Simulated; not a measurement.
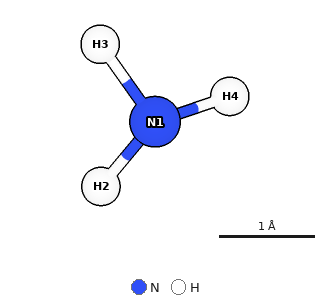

The input geometry (ball-and-stick view, seen at a tilt; atoms are numbered from 1 in the order of the input).

**Geometry relaxation of NH3**

- system: NH3
- method: RKS PBE0-D4/def2-TZVP

Figures and captions count atoms from 1; the log counts them from 0 in places.

The input:
```yaml
crystal:
  periodic: [false, false, false]
  atoms:
    - {symbol: N, position_ang: [0.812438, 0.894454, 0.978587]}
    - {symbol: H, position_ang: [0.287089, 1.565894, 1.529645]}
    - {symbol: H, position_ang: [1.421662, 0.382752, 1.608738]}
    - {symbol: H, position_ang: [1.373042, 1.386493, 0.290794]}
basis:
  gaussian: {orbitals: def2-TZVP}
hamiltonian: {xc: pbe0, dispersion: d4}
relax: {f_tol: 0.005, max_steps: 200}
```

Machine: 8 threads of Arm Neoverse V2, 23 GiB of memory available, shared host.

Command:
```bash
dft run in.yaml --threads 8 --pin off --events-out ev --progress --plain --max-ram 19148MiB
```

Output:
```
Functional definition: PBE0
  name "PBE0"
  cite "Adamo & Barone, J. Chem. Phys. 110, 6158 (1999) doi:10.1063/1.478522"
  cite "Perdew, Burke & Ernzerhof, Phys. Rev. Lett. 77, 3865 (1996) doi:10.1103/PhysRevLett.77.3865"
  parent pbe
  parameter a = 0.25
  parameter kappa = 0.804
  parameter beta = 0.06672455060314922
  exchange = (1 - a)*pbe_x(kappa = kappa, mu = beta*pi^2/3) + a*exact_x
  correlation = pbe_c(beta = beta)
287 factors; their error is unknown
mean field evaluation 1: about -1532.4406 eV, gradient 5.4e1 eV
mean field evaluation 2: about -1527.9637 eV, gradient 6.8e1 eV
mean field evaluation 4: about -1537.7937 eV, gradient 1.2e-1 eV
mean field evaluation 8: about -1537.7921 eV, gradient 2.2e-1 eV
mean field -1537.79219356 eV, -56.5128207602 hartree, gradient 4.0e-6 eV, S^2 0.000000; 0 other end points of the search recorded, 0 dependent functions left out
the calculation of the forces begins
reference -1537.79220999 eV, -56.5128213641 hartree; 5, 5 occupied and 44, 44 virtual orbitals, 287 factors
relax step   1: F+E_penalty+E_count = -1537.80129221 eV  Δ(F+E_penalty+E_count) = +0.000e0 eV  max|allowed force component| = 2.538e-1 eV/Å  Δτ_max = 0.0000 Å  (21 SCF iters, accepted)
these checks for a lower state are left out or cut short: starts, cluster_reference, orbital_swaps, neighbouring_geometries, increment
287 factors; their error is unknown
mean field evaluation 16: about -1537.7978 eV, gradient 8.7e-1 eV
mean field -1537.79773842 eV, -56.5130245302 hartree, gradient 8.7e-6 eV, S^2 0.000000; 0 other end points of the search recorded, 0 dependent functions left out
the calculation of the forces begins
reference -1537.79775478 eV, -56.5130251313 hartree; 5, 5 occupied and 44, 44 virtual orbitals, 287 factors
relax step   2: F+E_penalty+E_count = -1537.80683163 eV  Δ(F+E_penalty+E_count) = -5.539e-3 eV  max|allowed force component| = 1.193e-1 eV/Å  Δτ_max = 0.0116 Å  (25 SCF iters, accepted)
these checks for a lower state are left out or cut short: starts, cluster_reference, orbital_swaps, neighbouring_geometries, increment
287 factors; their error is unknown
mean field -1537.79923448 eV, -56.5130795094 hartree, gradient 8.6e-6 eV, S^2 0.000000; 0 other end points of the search recorded, 0 dependent functions left out
the calculation of the forces begins
reference -1537.79925078 eV, -56.5130801084 hartree; 5, 5 occupied and 44, 44 virtual orbitals, 287 factors
relax step   3: F+E_penalty+E_count = -1537.80834172 eV  Δ(F+E_penalty+E_count) = -1.510e-3 eV  max|allowed force component| = 3.621e-2 eV/Å  Δτ_max = 0.0098 Å  (25 SCF iters, accepted)
these checks for a lower state are left out or cut short: starts, cluster_reference, orbital_swaps, neighbouring_geometries, increment
287 factors; their error is unknown
mean field evaluation 32: about -1537.7992 eV, gradient 2.2e-1 eV
mean field -1537.79930963 eV, -56.5130822710 hartree, gradient 8.6e-6 eV, S^2 0.000000; 0 other end points of the search recorded, 0 dependent functions left out
the calculation of the forces begins
reference -1537.79932591 eV, -56.5130828695 hartree; 5, 5 occupied and 44, 44 virtual orbitals, 287 factors
relax step   4: F+E_penalty+E_count = -1537.80842610 eV  Δ(F+E_penalty+E_count) = -8.439e-5 eV  max|allowed force component| = 4.267e-3 eV/Å  Δτ_max = 0.0026 Å  (26 SCF iters, accepted)
```

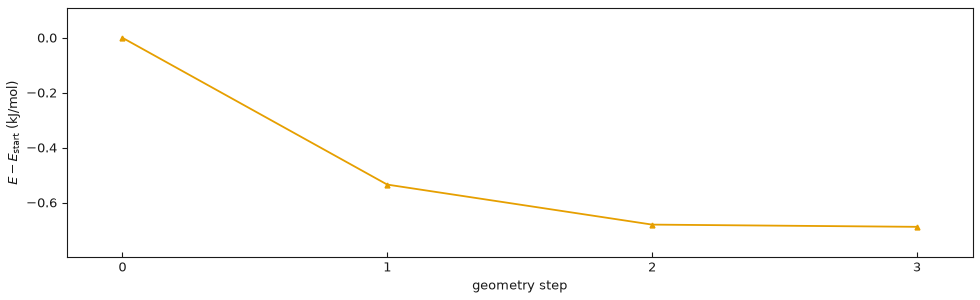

Progress of the relaxation, step by step (the first geometry is step 0 here and step 1 in the log).

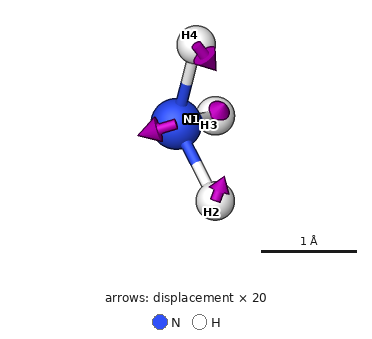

The starting structure with the displacements as pink arrows, magnified 20 times (ball-and-stick view, seen at an oblique angle). The two geometries are laid on each other by the best rigid fit. The largest move after the best rigid fit is that of N1, 0.022 Å. By element the largest moves are N 0.022 Å, H 0.020 Å. Among the angles that change: H2–N1–H4 109.5° → 107.1°. The energy falls by 0.69 kJ/mol in 3 geometry steps. Largest force component: 0.25 eV/Å at the start, 0.0043 eV/Å at the end. (Atoms are counted from 1 in the order of the input.)

```
287 factors; their error is unknown
mean field -1537.79930963 eV, -56.5130822710 hartree, gradient 8.6e-6 eV, S^2 0.000000; 1 other end points of the search recorded, 0 dependent functions left out
the calculation of the forces begins
reference -1537.79932591 eV, -56.5130828695 hartree; 5, 5 occupied and 44, 44 virtual orbitals, 287 factors
Total energy: -1537.80844239 eV, -56.5134178938 hartree
Atom 0 at     0.797173     0.879598     0.972671 Å, force     0.003422     0.003397     0.001823 eV/Å
Atom 1 at     0.299521     1.568820     1.523008 Å, force     0.003289    -0.003800    -0.002809 eV/Å
Atom 2 at     1.425661     0.394618     1.601443 Å, force    -0.003460     0.003235    -0.003281 eV/Å
Atom 3 at     1.371877     1.386557     0.310642 Å, force    -0.003252    -0.002833     0.004267 eV/Å
Dipole moment:     0.220669     0.222441     0.161735 e Å
```

Trajectory as extended XYZ (Å, eV, eV/Å), 4 frames, from step=1 to step=4:
```
4
Properties=species:S:1:pos:R:3:forces:R:3 step=1 energy=-1537.80129
N     0.8124    0.8945    0.9786   -0.1147  -0.0927   0.0719
H     0.2871    1.5659    1.5296    0.1805  -0.0418  -0.1578
H     1.4217    0.3828    1.6087   -0.0166   0.1672  -0.1679
H     1.3730    1.3865    0.2908   -0.0492  -0.0327   0.2538
4
Properties=species:S:1:pos:R:3:forces:R:3 step=2 energy=-1537.80683
N     0.8056    0.8878    0.9762   -0.1193  -0.1098   0.0037
H     0.2942    1.5665    1.5253    0.0435   0.0357  -0.0286
H     1.4229    0.3895    1.6040    0.0418   0.0393  -0.0281
H     1.3715    1.3857    0.3023    0.0340   0.0347   0.0529
4
Properties=species:S:1:pos:R:3:forces:R:3 step=3 energy=-1537.80834
N     0.7988    0.8812    0.9738   -0.0359  -0.0362  -0.0268
H     0.2988    1.5684    1.5227   -0.0078   0.0245   0.0189
H     1.4252    0.3939    1.6012    0.0228  -0.0074   0.0210
H     1.3714    1.3861    0.3100    0.0208   0.0191  -0.0131
4
Properties=species:S:1:pos:R:3:forces:R:3 step=4 energy=-1537.80843
N     0.7972    0.8796    0.9727    0.0034   0.0034   0.0018
H     0.2995    1.5688    1.5230    0.0033  -0.0038  -0.0028
H     1.4257    0.3946    1.6014   -0.0035   0.0032  -0.0033
H     1.3719    1.3866    0.3106   -0.0033  -0.0028   0.0043
```

Summary:

| quantity | value |
| --- | --- |
| outcome | converged |
| total energy | −1537.8084 eV |
| mean-field energy | −1537.7993 eV |
| dispersion energy | −0.0091 eV |
| SCF solution under orbital rotations | stable |
| largest force (length of the vector) at the end | 0.006 eV/Å |
| dipole moment | 1.69 D |
| peak memory | 0.51 GiB |

Run time: the PBE0-D4/def2-TZVP relaxation behind this (4 atoms in its input) took 0.45 s (wall time) on 8 threads of Arm Neoverse V2. The machine was shared, and the program was a development build.
